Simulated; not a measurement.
# Ionisation of Ru: one atom, several choices of functional

How much does the choice of functional matter for taking an electron from Ru? Both Ru ([Kr] 4d7 5s1) and Ru⁺ ([Kr] 4d7) are run for each choice.

Program: a radial shooting solver on a logarithmic mesh, Libxc functionals. Level of theory: scalar-relativistic Kohn-Sham, spin-unpolarised, spherical densities, point nucleus. These are calculated values, not measurements, unless marked.

2 further runs of the same task are left out: 2 set aside as unsound or not needed.

**Measured values to compare with.**

NIST Atomic Spectra Database reports: ionisation energy of Ru 7.3605 eV.

The results are compared with them further down.

## Step 1: The system

```
element       : ruthenium (Z = 44)
charge        : 0
electrons     : 44
configuration : [Kr] 4d7 5s1
ion           : Ru⁺, [Kr] 4d7
choices       : exchange-only PBE; OLYP; LDA (Slater exchange, VWN5 correlation); LDA (Slater exchange, Perdew-Zunger correlation); Wu-Cohen GGA
```

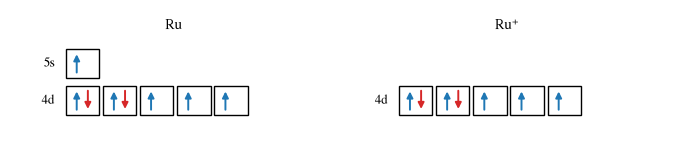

Occupation of the outer shells (arrows by Hund's rule).

In the logs a row gives level, spin channel, occupation and eigenvalue; Etot, Ekin, Encl (electron-nucleus), Eh (Hartree) and Exc are energies, all in hartree; err is the last residual, it the number of iterations.

## Step 2: exchange-only PBE: Ru

Input:

```text
Z 44
configuration [Kr] 4d7 5s1
relativity scalar-relativistic
functional pbe,
spin unpolarised
nucleus point
c 137.035999084
```

Standard output:

```text
1s      1   2.0000        -806.20968878
2s      1   2.0000        -115.88892629
2p      1   6.0000        -103.79144088
3s      1   2.0000         -20.37321554
3p      1   6.0000         -16.39873340
3d      1  10.0000         -10.00311138
4s      1   2.0000          -2.77506355
4p      1   6.0000          -1.67374263
4d      1   7.0000          -0.16087735
5s      1   1.0000          -0.13595508
Etot -4528.5087668248325
Ekin 4685.034262973303
Encl -10927.857076588392
Eh 1845.3874145618724
Exc -131.0733677716165
err 1.3749222327568092e-09
it 15
```

Highest occupied level: 5s at -3.700 eV.

Sizes of the orbitals, from the radial functions (bohr):

| level | occupation | energy (eV) | <r> | outermost maximum (interpolated) | 90 % within | nodes |
| --- | --- | --- | --- | --- | --- | --- |
| 2p | 6 | -2824.3 | 0.1270 | 0.0982 | 0.207 | 0 |
| 3s | 2 | -554.38 | 0.4028 | 0.362 | 0.594 | 2 |
| 3p | 6 | -446.23 | 0.4031 | 0.355 | 0.608 | 1 |
| 3d | 10 | -272.20 | 0.3842 | 0.301 | 0.611 | 0 |
| 4s | 2 | -75.513 | 1.018 | 0.914 | 1.48 | 3 |
| 4p | 6 | -45.545 | 1.128 | 0.982 | 1.67 | 2 |
| 4d | 7 | -4.378 | 1.723 | 1.21 | 2.86 | 1 |
| 5s | 1 | -3.700 | 3.503 | 2.76 | 5.40 | 4 |

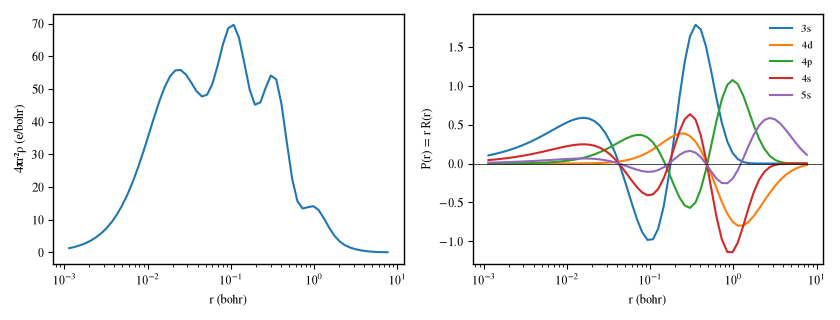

Left: shells in the radial density. Right: radial functions of the outer levels.

## Step 3: exchange-only PBE: Ru⁺

Input:

```text
Z 44
configuration [Kr] 4d7
relativity scalar-relativistic
functional pbe,
spin unpolarised
nucleus point
c 137.035999084
```

Standard output:

```text
1s      1   2.0000        -806.47847766
2s      1   2.0000        -116.15402977
2p      1   6.0000        -104.05676731
3s      1   2.0000         -20.63933903
3p      1   6.0000         -16.66484214
3d      1  10.0000         -10.26892741
4s      1   2.0000          -3.04377075
4p      1   6.0000          -1.94347336
4d      1   7.0000          -0.42768249
Etot -4528.259483251786
Ekin 4684.766967675943
Encl -10915.853122265946
Eh 1833.7692731758625
Exc -130.94260183764607
err 2.6178923824905945e-10
it 15
```

Δ-SCF with exchange-only PBE: 6.783 eV.

## Step 4: OLYP: Ru

Input:

```text
Z 44
configuration [Kr] 4d7 5s1
relativity scalar-relativistic
functional optx,lyp
spin unpolarised
nucleus point
c 137.035999084
```

Standard output:

```text
1s      1   2.0000        -806.10322553
2s      1   2.0000        -116.00740137
2p      1   6.0000        -103.91550562
3s      1   2.0000         -20.44149246
3p      1   6.0000         -16.46611523
3d      1  10.0000         -10.07665386
4s      1   2.0000          -2.80477280
4p      1   6.0000          -1.70472394
4d      1   7.0000          -0.18648816
5s      1   1.0000          -0.14183333
Etot -4532.5808982043145
Ekin 4687.211032605319
Encl -10934.184188033125
Eh 1849.7151186144101
Exc -135.32286139091877
err 4.965481711108245e-09
it 15
```

The top filled level is 5s, -3.859 eV.

## Step 5: OLYP: Ru⁺

Input:

```text
Z 44
configuration [Kr] 4d7
relativity scalar-relativistic
functional optx,lyp
spin unpolarised
nucleus point
c 137.035999084
```

Standard output:

```text
1s      1   2.0000        -806.37565980
2s      1   2.0000        -116.27599671
2p      1   6.0000        -104.18432324
3s      1   2.0000         -20.71130254
3p      1   6.0000         -16.73590809
3d      1  10.0000         -10.34612826
4s      1   2.0000          -3.07796128
4p      1   6.0000          -1.97905459
4d      1   7.0000          -0.45653101
Etot -4532.3263171514
Ekin 4686.942689828687
Encl -10922.010415775601
Eh 1837.9288012016714
Exc -135.18739240615724
err 1.583782175665357e-09
it 15
```

Δ-SCF with OLYP: 6.928 eV.

## Step 6: LDA (Slater exchange, VWN5 correlation): Ru

Input:

```text
Z 44
configuration [Kr] 4d7 5s1
relativity scalar-relativistic
functional lda,vwn5
spin unpolarised
nucleus point
c 137.035999084
```

Standard output:

```text
1s      1   2.0000        -805.12408481
2s      1   2.0000        -115.78965404
2p      1   6.0000        -103.77672488
3s      1   2.0000         -20.37080473
3p      1   6.0000         -16.42325724
3d      1  10.0000         -10.05041286
4s      1   2.0000          -2.80926040
4p      1   6.0000          -1.71001860
4d      1   7.0000          -0.19853763
5s      1   1.0000          -0.16571518
Etot -4526.296321030036
Ekin 4679.299805381981
Encl -10923.289476014452
Eh 1846.5567988516166
Exc -128.86344924918194
err 3.162904788613155e-09
it 15
```

Highest occupied level: 5s at -4.509 eV.

## Step 7: LDA (Slater exchange, VWN5 correlation): Ru⁺

Input:

```text
Z 44
configuration [Kr] 4d7
relativity scalar-relativistic
functional lda,vwn5
spin unpolarised
nucleus point
c 137.035999084
```

Standard output:

```text
1s      1   2.0000        -805.39801930
2s      1   2.0000        -116.05950943
2p      1   6.0000        -104.04685054
3s      1   2.0000         -20.64200490
3p      1   6.0000         -16.69444409
3d      1  10.0000         -10.32124037
4s      1   2.0000          -3.08371965
4p      1   6.0000          -1.98558138
4d      1   7.0000          -0.47054564
Etot -4526.0168678679065
Ekin 4679.017303109079
Encl -10911.035857710825
Eh 1834.7017907919276
Exc -128.7001040580882
err 4.882121466381476e-09
it 15
```

LDA (Slater exchange, VWN5 correlation) gives an ionisation energy of 7.604 eV.

## Step 8: LDA (Slater exchange, Perdew-Zunger correlation): Ru

Input:

```text
Z 44
configuration [Kr] 4d7 5s1
relativity scalar-relativistic
functional lda,pz
spin unpolarised
nucleus point
c 137.035999084
```

Standard output:

```text
1s      1   2.0000        -805.12546758
2s      1   2.0000        -115.79061491
2p      1   6.0000        -103.77773268
3s      1   2.0000         -20.37131963
3p      1   6.0000         -16.42377059
3d      1  10.0000         -10.05094511
4s      1   2.0000          -2.80915986
4p      1   6.0000          -1.70989850
4d      1   7.0000          -0.19852879
5s      1   1.0000          -0.16604105
Etot -4526.277079529729
Ekin 4679.307808652169
Encl -10923.262103314422
Eh 1846.5203504969809
Exc -128.84313536445774
err 3.147129937253655e-09
it 15
```

5s is the highest filled level (-4.518 eV).

## Step 9: LDA (Slater exchange, Perdew-Zunger correlation): Ru⁺

Input:

```text
Z 44
configuration [Kr] 4d7
relativity scalar-relativistic
functional lda,pz
spin unpolarised
nucleus point
c 137.035999084
```

Standard output:

```text
1s      1   2.0000        -805.39934773
2s      1   2.0000        -116.06041316
2p      1   6.0000        -104.04780142
3s      1   2.0000         -20.64246347
3p      1   6.0000         -16.69490111
3d      1  10.0000         -10.32171606
4s      1   2.0000          -3.08356826
4p      1   6.0000          -1.98541438
4d      1   7.0000          -0.47049893
Etot -4525.997294380671
Ekin 4679.025396615136
Encl -10911.01082312049
Eh 1834.667603091391
Exc -128.67947096670753
err 4.9720646056275054e-09
it 15
```

Δ-SCF with LDA (Slater exchange, Perdew-Zunger correlation): 7.613 eV.

## Step 10: Wu-Cohen GGA: Ru

Input:

```text
Z 44
configuration [Kr] 4d7 5s1
relativity scalar-relativistic
functional wc,pbe
spin unpolarised
nucleus point
c 137.035999084
```

Standard output:

```text
1s      1   2.0000        -806.06689490
2s      1   2.0000        -115.89429686
2p      1   6.0000        -103.82126237
3s      1   2.0000         -20.40127001
3p      1   6.0000         -16.43306805
3d      1  10.0000         -10.03937502
4s      1   2.0000          -2.80589904
4p      1   6.0000          -1.70506966
4d      1   7.0000          -0.19147536
5s      1   1.0000          -0.15662590
Etot -4530.09689663595
Ekin 4684.51263651636
Encl -10929.004596280727
Eh 1847.1037843285792
Exc -132.7087212001619
err 1.483004127867185e-09
it 14
```

The top filled level is 5s, -4.262 eV.

## Step 11: Wu-Cohen GGA: Ru⁺

Input:

```text
Z 44
configuration [Kr] 4d7
relativity scalar-relativistic
functional wc,pbe
spin unpolarised
nucleus point
c 137.035999084
```

Standard output:

```text
1s      1   2.0000        -806.33780350
2s      1   2.0000        -116.16093166
2p      1   6.0000        -104.08816231
3s      1   2.0000         -20.66924172
3p      1   6.0000         -16.70102658
3d      1  10.0000         -10.30697755
4s      1   2.0000          -3.07763414
4p      1   6.0000          -1.97825251
4d      1   7.0000          -0.46107273
Etot -4529.829155304479
Ekin 4684.240205998096
Encl -10916.883639156424
Eh 1835.3766451816064
Exc -132.56236732775818
err 5.160959813455585e-10
it 15
```

Wu-Cohen GGA gives an ionisation energy of 7.286 eV.

## Step 12: Results

| functional | E(Ru) (hartree) | Δ-SCF (eV) | −ε(HOMO) (eV) | <r> HOMO (bohr) | error (eV) |
| --- | --- | --- | --- | --- | --- |
| exchange-only PBE | -4528.50877 | 6.783 | 3.700 | 3.503 | -0.58 |
| OLYP | -4532.58090 | 6.928 | 3.859 | 3.483 | -0.43 |
| LDA (Slater exchange, VWN5 correlation) | -4526.29632 | 7.604 | 4.509 | 3.338 | +0.24 |
| LDA (Slater exchange, Perdew-Zunger correlation) | -4526.27708 | 7.613 | 4.518 | 3.337 | +0.25 |
| Wu-Cohen GGA | -4530.09690 | 7.286 | 4.262 | 3.344 | -0.07 |

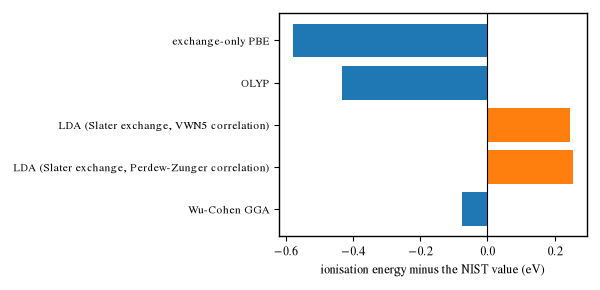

Each choice against the tabulated value.

In words: The NIST Atomic Spectra Database lists 7.361 eV (measured). The smallest miss is that of Wu-Cohen GGA (-0.07 eV), the largest that of exchange-only PBE (-0.58 eV). The ionisation energies span 0.83 eV, the total energies of Ru 172 eV: most of the change in the total cancels in the difference. Spin polarisation and multiplet splitting are left out, so open shells lie too high by an amount that depends on their filling.

Time and hardware: 10 timed runs behind this needed 0.14 to 0.16 s of wall time each (median 0.15 s), on one thread (processor not recorded).
